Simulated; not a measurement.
# Relaxation around Rb on the Pt site in Rb₂PtF₆

Rb on the Pt site in Rb₂PtF₆, a crystal with space group P3̄m1: charge state −1, in a supercell of 54 atoms whose total spin moment was set to 2 μB. The atoms were relaxed with PBEsol.

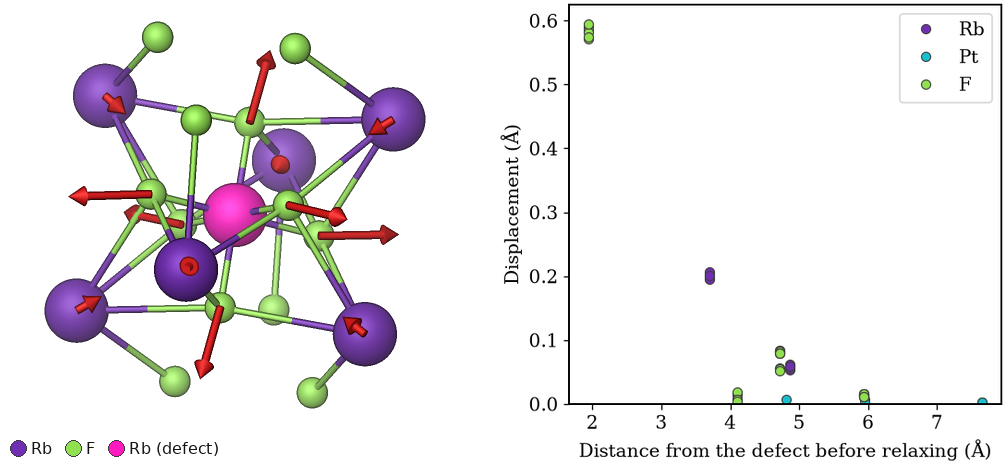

Left: the surroundings of the defect before relaxing, with arrows 3 times as long as the displacements. Right: how far each other atom moves.

The nearest neighbours of the Rb atom are six F. Their distance from it grows from 1.95 to 2.51 Å on average. The largest displacement of another atom is 0.60 Å; beyond 4.8 Å, half the shortest distance between a defect and its periodic image, no atom moves by more than 0.07 Å.

The run (relaxation of atoms, PBEsol, spin-polarised, Rb13Pt5F36, 54 atoms, charge -1, k-mesh 1×1×1, cutoff 420 eV) took 6.2 min on 4 threads of Arm Neoverse V1, shared host.
